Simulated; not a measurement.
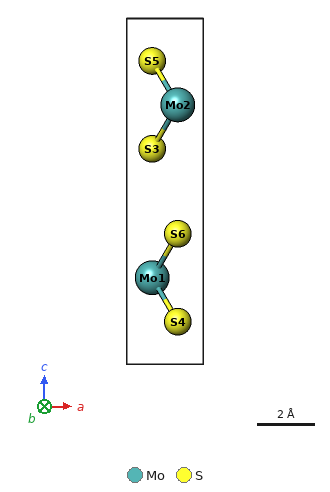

*The structure (ball-and-stick view of the cell of the calculation, along the b axis; atoms are numbered from 1 in the order of the input). An atom can appear more than once, as a periodic image.*

Near neighbours in the periodic cell (some may lie outside the picture): Mo has 6 S at 2.40 Å; S has 3 Mo at 2.40 Å.

# Single-point calculation, with input and output: MoS2

- system: MoS2 (6 atoms in the cell)
- method: DFT PBE, scalar-relativistic, plane waves, PAW, spin-polarised

The structure derives from an entry of the Crystallography Open Database. It belongs to a series of runs on one base structure; here: the base's level on the hybrids' mesh. Figures and captions count atoms from 1; the log counts them from 0 in places.

### The program's output
```
Engine: dft, aarch64-unknown-linux-gnu
Pseudopotentials: kind: paw
Pseudopotential: Mo, paw, valence charge 14, recommended cutoff 420 eV (normal), Mo.paw
Pseudopotential: S, paw, valence charge 6, recommended cutoff 420 eV (normal), S.paw
Functional definition: PBE
  parameter kappa = 0.804
  parameter beta = 0.06672455060314922
  exchange = pbe_x(kappa = kappa, mu = beta*pi^2/3)
  correlation = pbe_c(beta = beta)
Crystal: 6 atoms, lattice volume = 106.392 Å³
Basis set: ecut = 420 eV, 2057 PW (Γ), exchange–correlation on 48×48×180 points (8 copies of the dense FFT grid, shifted against one another)
Bands: 33, of which v1, the nominal top of the filled ones, is band 26 counted from 1 (25 counted from 0)
Symmetry: 24 space group operations
Space group: P63/mmc (ITA 194), of the structure as read, at distance tolerance 4.7e-5 Å
Magnetic group: BNS 194.263 (UNI 1493), of the structure as read, at distance tolerance 4.7e-5 Å
k-points: 4 of 16
Non-local potential: Mo, projectors of the file, l = 0: 3, l = 1: 2, l = 2: 2, l = 3: 1
Non-local potential: S, projectors of the file, l = 0: 2, l = 1: 2, l = 2: 2
PAW form: soft (Blöchl's): semilocal exchange-correlation on the pseudo side does not see the compensation charge
PAW one-centre angular grid: Mo, 590 points (default); XC on 64 Gauss nodes
PAW one-centre angular grid: S, 110 points (default); XC on 64 Gauss nodes
Initial density: read from a saved state, or passed on in memory by an earlier SCF of this step, an earlier step, the calling program or the single point that the run made first
Starting moments: Σ|m| = 0.1 μB on 2 of 6 sites; this step starts from the density that it was given
Initial wavefunctions: pseudopotential atomic-orbital guess
Functional: x = pbe(κ = 0.804, μ = 0.2195149727645171), c = pbe(β = 0.06672455060314922)
iter 1 solved again at ethr=1.76e-6 eV; its pass at ethr=3.10e-3 eV (dr2=9.16e-4 eV) is discarded
SCF iter   1: F=—  HF=-13525.611513 eV  |F-HF|=—  |Δ(HF+E_count)|=         —  Δρ=4.16e-4 (↑4.16e-4 ↓4.16e-4)  dr2=1.34e-3  dr2_m=1.98e-12  M=0.000 μB ∫|m|=0.000 μB  β_m=0.30  ethr=1.76e-6  ⟨swp⟩=3.1  Hψ=1907  notcnv=0
preconditioner: auto → Resta (q_TF=auto, 2.421 Å⁻¹)  ε∞=8.3  [insulator: Δε(μ)=1.216 eV  Ē_g=7.992 eV  σ=0.050 eV  W_gap=1.00  n_scr=26 (ndim 8)  ℏωp=21.6 eV  f_vac=0.015  D(μ)=0.00/eV (n_scr^D=0)  ε∞_Penn≈8.3]
spin=Collinear: Resta preconditioning applied to the charge; magnetization (m = ρ↑ − ρ↓) channel mixes plain (no charge-response kernel on spin).
SCF iter   2: F=—  HF=-13525.611355 eV  |F-HF|=—  |Δ(HF+E_count)|=   1.58e-4  Δρ=2.38e-4 (↑2.38e-4 ↓2.38e-4)  dr2=2.76e-4  dr2_m=1.02e-12  M=0.000 μB ∫|m|=0.000 μB  β_m=0.41  ethr=1.76e-6  ⟨swp⟩=2.0  Hψ=290  notcnv=0
SCF iter   3: F=—  HF=-13525.611317 eV  |F-HF|=—  |Δ(HF+E_count)|=   3.74e-5  Δρ=1.10e-4 (↑1.10e-4 ↓1.10e-4)  dr2=6.62e-5  dr2_m=1.60e-12  M=0.000 μB ∫|m|=0.000 μB  β_m=0.59  ethr=5.31e-7  ⟨swp⟩=1.1  Hψ=265  notcnv=0
SCF iter   4: F=—  HF=-13525.611315 eV  |F-HF|=—  |Δ(HF+E_count)|=   2.80e-6  Δρ=2.96e-5 (↑2.96e-5 ↓2.96e-5)  dr2=5.30e-6  dr2_m=5.64e-13  M=0.000 μB ∫|m|=0.000 μB  β_m=0.79  ethr=1.27e-7  ⟨swp⟩=2.0  Hψ=358  notcnv=0
SCF iter   5: F=—  HF=-13525.611316 eV  |F-HF|=—  |Δ(HF+E_count)|=   1.79e-6  Δρ=7.06e-6 (↑7.05e-6 ↓7.06e-6)  dr2=2.04e-7  dr2_m=3.44e-13  M=0.000 μB ∫|m|=0.000 μB  β_m=0.90  ethr=1.02e-8  ⟨swp⟩=2.0  Hψ=400  notcnv=0
SCF iter   6: F=-13525.611316 eV  HF=-13525.611316 eV  |F-HF|=1.22e-8  |Δ(HF+E_count)|=   1.23e-7  Δρ=1.47e-6 (↑1.47e-6 ↓1.47e-6)  dr2=1.09e-8  dr2_m=1.07e-14  M=0.000 μB ∫|m|=0.000 μB  ethr=1.92e-10  ⟨swp⟩=8.2  Hψ=1536  notcnv=0
WARN: the starting moments were not kept: the SCF closed with an absolute magnetisation of 9.8e-8 μB, where they sum to 0.1 μB in size (2 sites). That is at most 0.1 of that sum. Measured as dr2_m measures the in/out step, that magnetisation stands 9.1e-16 eV from none, at or under the dr2_threshold of 1.0e-7 eV: it is no larger than a step whose dr2_m would equal this threshold. The system may hold no moment; this SCF shows only that its start led to no more than that. This SCF took its magnetisation from a saved state (the deck's checkpoint.read, a session's seed or a resume), or from the single point or search that the run made first, and not from the starting moments. Where the run's atoms have moved since that state, how it is taken is a key of its own (checkpoint.density_extrapolation: follow_atoms, where typed, takes the whole of its magnetisation to them with its atoms, but for some exceptions; the density_extrapolation keyword of a session's seed is the same key). To be rid of a resumed run's state, run its deck in a fresh run directory. To be rid of the state of a single point that the run made first, give starting moments in the input or, where a deck that gives them still makes one, type scf.lower_state_search: off. To try another start, run it without that state.
SCF 1 converged in 6 iterations: F = -13525.611316 eV  dr2 = 1.09e-8
  greatest PAW one-centre occupation: 0.998 electrons in one spin orbital (limit 2), on the Mo atom at site 1 (counted from 0), in its partial waves of l = 0
```

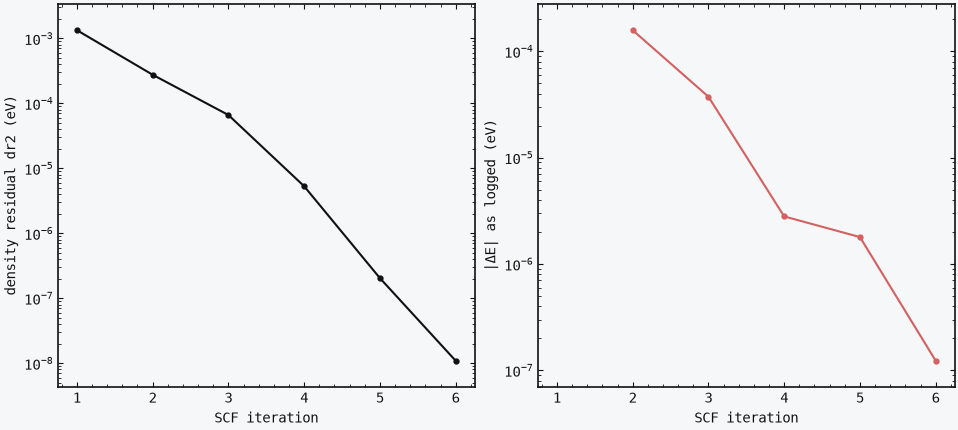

*Convergence of the self-consistent field: density residual dr2 and size of the energy change against the SCF iteration.*

The residual falls at every step.

```
SCF converged after 6 iterations
Magnetization: 0.0000 μB (26.0000 up, 26.0000 down)
Absolute magnetization: 0.0000 μB (∫|ρ↑−ρ↓|, with the PAW one-centre terms)
Spin contamination: 0.0000 ħ² per cell (⟨S²⟩ above its minimum at these occupations)
Per-site moments (μB) at R_I (Å): [(1.578605603797778e-8, 0.991233463647792), (1.578605604614621e-8, 0.9912334636477915), (-6.661629002851928e-9, 0.9912334636477921), (-6.661628987135231e-9, 0.9912334636477921), (-6.661628989666351e-9, 0.9912334636477915), (-6.661628965968967e-9, 0.991233463647792)]
Free energy (F): -13525.611316 eV
Harris-Foulkes:  -13525.611316 eV  (|F-HF|=1.22e-8)
Internal energy: -13525.611316 eV  (E = F + TS)
E sigma→0 (E₀):  -13525.611316 eV
Fermi energy:    11.618675 eV
--- Per-component energies (eV) ---
  E_band       = -306.643523
  E_kinetic    = 1313.130998
  E_local      = -3917.180319  (includes V_loc(G=0)·N_el)
  E_nonlocal   = 398.474562
  E_hartree    = 1508.239076
  E_xc         = -757.557678
  E_vxc        = -810.774400  (∫ρ·V_xc dr)
  E_paw        = -8803.122426  (= ΣΔE_a)
  E_vpaw       = -306.771990  (= ΣTr[D̂ρ^β])
  E_aug_tail   = 0.000079  (compensation charges beyond the density's cutoff)
  E_ewald      = -3267.595609
  E_smearing   = -0.000000  (= −TS)
  E_closure    = -0.000000  (closes the sum)
  Σ components = -13525.611316   (vs F -13525.611316, Δ=0.00e0)
--- Forces (eV/Å), atoms counted from 1 ---
  atom   1  Mo    -0.00000000     0.00000000     0.00000000
  atom   2  Mo    -0.00000000     0.00000000     0.00000000
  atom   3  S     -0.00000000    -0.00000000     0.05635439
  atom   4  S      0.00000000     0.00000000     0.05635439
  atom   5  S      0.00000000    -0.00000000    -0.05635439
  atom   6  S      0.00000000     0.00000000    -0.05635439
  max |Σ_I F_I| component: 3.24e-17 eV/Å
--- Stress (GPa, compression-positive) ---
        2.554231       0.000000       0.000000
        0.000000       2.554231       0.000000
        0.000000       0.000000       3.145614
  P = ⅓ Tr σ = 2.7514 GPa (27.514 kbar)
--- Band table (eV; the first three rows and the last of 8) ---
  k-point 0 ↑: bands = ["-50.4788", "-50.4788", "-24.6279", "-24.6278", "-24.4025", "-24.4025", "-24.4025", "-24.4025", "-3.9829", "-3.7094", "-2.7658", "-2.3170", "4.1153", "5.1573", "7.4895", "7.7464", "7.7464", "7.7595", "7.7595", "8.8524", "8.8524", "8.8991", "8.8991", "9.8100", "9.8419", "11.0127", "13.1434", "13.1434", "13.1714", "13.1714", "13.3052", "13.3052", "13.4789"]
  k-point 1 ↑: bands = ["-50.4581", "-50.4581", "-24.6062", "-24.6062", "-24.5870", "-24.5870", "-24.4491", "-24.4491", "-3.1172", "-2.8694", "-2.3528", "-2.0193", "4.8679", "5.6278", "6.3292", "6.3841", "6.7013", "6.9547", "7.8347", "7.9045", "8.5619", "8.6288", "8.6976", "9.3983", "9.5147", "9.6424", "12.2283", "12.6307", "12.8432", "13.0711", "13.1185", "13.7298", "14.0595"]
  k-point 2 ↑: bands = ["-50.4374", "-50.4374", "-24.8037", "-24.8037", "-24.5459", "-24.5459", "-24.4953", "-24.4953", "-1.9571", "-1.8469", "-1.8017", "-1.7036", "4.3193", "4.6300", "5.3068", "5.5356", "5.8756", "6.5393", "7.1337", "7.2139", "8.2637", "8.5154", "9.3000", "9.5010", "9.6121", "9.7343", "12.6551", "12.7007", "13.0492", "13.3202", "13.8824", "14.4735", "14.7987"]
  k-point 3 ↓: bands = ["-50.4374", "-50.4374", "-24.7299", "-24.7299", "-24.5719", "-24.5719", "-24.5460", "-24.5460", "-2.0003", "-1.8632", "-1.8013", "-1.6577", "4.9986", "5.2506", "5.2816", "5.4181", "6.6451", "6.6705", "6.6906", "7.2981", "7.3397", "7.5557", "8.5068", "8.8721", "9.7802", "9.8781", "12.2633", "12.8147", "13.0384", "13.1795", "13.4035", "13.8765", "14.6923"]
--- Löwdin populations: 6 sites ---
  site symbol       q [e]    m [muB]
     0     Mo     13.6844     0.0000
     1     Mo     13.6844     0.0000
     2      S      6.0572    -0.0000
     3      S      6.0572    -0.0000
     4      S      6.0572    -0.0000
     5      S      6.0572    -0.0000
  spilling = 0.007738 (of n_electrons = 52.000000)
```

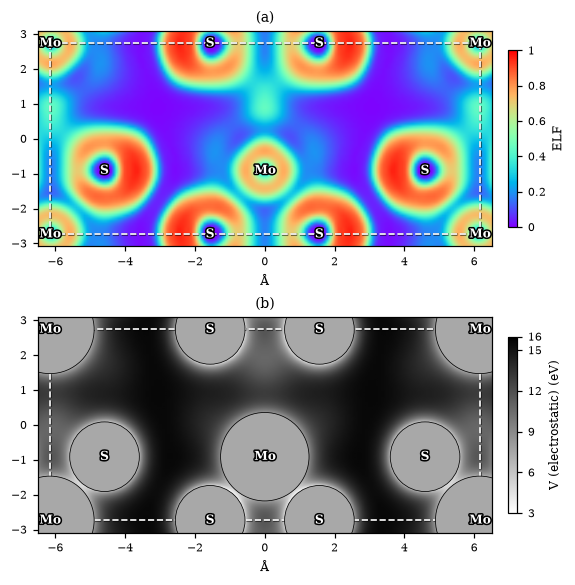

*(a) ELF; (b) electrostatic potential (local pseudopotential plus Hartree) felt by an electron on the (110) plane of the conventional cell. Grey discs, where drawn, cover atomic cores.*

The section cuts through Mo and S sites. Mo–S (2.40 Å): the ELF is about 0.45 at the midpoint. The strong features right at Mo lie inside the PAW spheres (semicore, d or f shells) and say nothing about bonding. Outside the cores the potential energy rises away from the atoms and is highest about 2.3 Å from the nearest atoms; outside the discs it spans about 12 eV, and its zero is arbitrary. In a PAW calculation such maps are meaningful between the atoms, not at the nuclei.

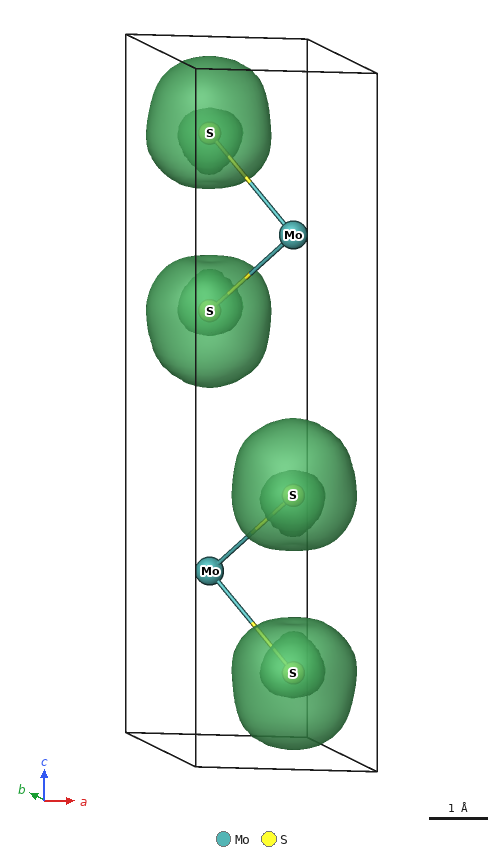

*Isosurface of the ELF at 0.7 (green), seen slightly off an axis. Only the valence region is drawn (cores and ρ < 0.01 e/Å³ removed). Sticks mark near contacts. The outline is the cell set on symmetry axes.*

Profiles from the grid: Mo–S (2.40 Å): the ELF is about 0.45 at the midpoint.

This output came from the following input.

### The input
```yaml
crystal:
  lattice:
    - [3.158615619, 0.0, 0.0]
    - [-1.5793078095, 2.7354413668, 0.0]
    - [0.0, 0.0, 12.3135811249]
  atoms:
    - { symbol: Mo, position: [0.3333333333, 0.6666666667, 0.25], spin: 0.05 }
    - { symbol: Mo, position: [0.6666666667, 0.3333333333, 0.75], spin: 0.05 }
    - { symbol: S, position: [0.3333333333, 0.6666666667, 0.6229170304] }
    - { symbol: S, position: [0.6666666667, 0.3333333333, 0.1229170304] }
    - { symbol: S, position: [0.3333333333, 0.6666666667, 0.8770829696] }
    - { symbol: S, position: [0.6666666667, 0.3333333333, 0.3770829696] }
basis:
  ecutwfc: 420
  ecutrho_ratio: 4
kpoints:
  mp_grid: { grid: [4, 4, 1] }
hamiltonian:
  xc: pbe
scf:
  occupations: { method: gaussian, width: 0.05 }
  lower_state_search: "off"
output:
  forces: true
  stress: true
  eigenvalues: true
  populations: true
  write_density: true
  write_potential: true
  elf: true
  volumetric_format: npy
magnetization:
  spin_polarized: true
checkpoint:
  read: start.run
  write: ck
  compress: false
  write_wavefunctions: false
  write_every: 100000
```

Launched with:
```bash
dft run input.yaml --threads 4 --pin off --max-ram 8192MiB --backend cpu --events-out ev --progress --plain --runs-dir out
```

### Key numbers

- outcome: converged
- space group (tolerance 0.01 Å): P6₃/mmc (194)
- electrons treated: 52
- free energy: −13525.6113 eV
- Fermi energy: 11.619 eV
- gap on the k-point mesh: 1.22 eV
- net moment of the cell: 0.00 μB
- integrated absolute moment: 0.00 μB
- pressure: 2.75 GPa
- largest force (length of the vector): 0.056 eV/Å
- hardware: 4 threads of Arm Neoverse V1, 24 GiB of memory available, shared host
- wall time: 1 s (CPU time 3 s)
- peak memory: 0.37 GiB

### Remarks

The program warns: some starting moments were not kept.
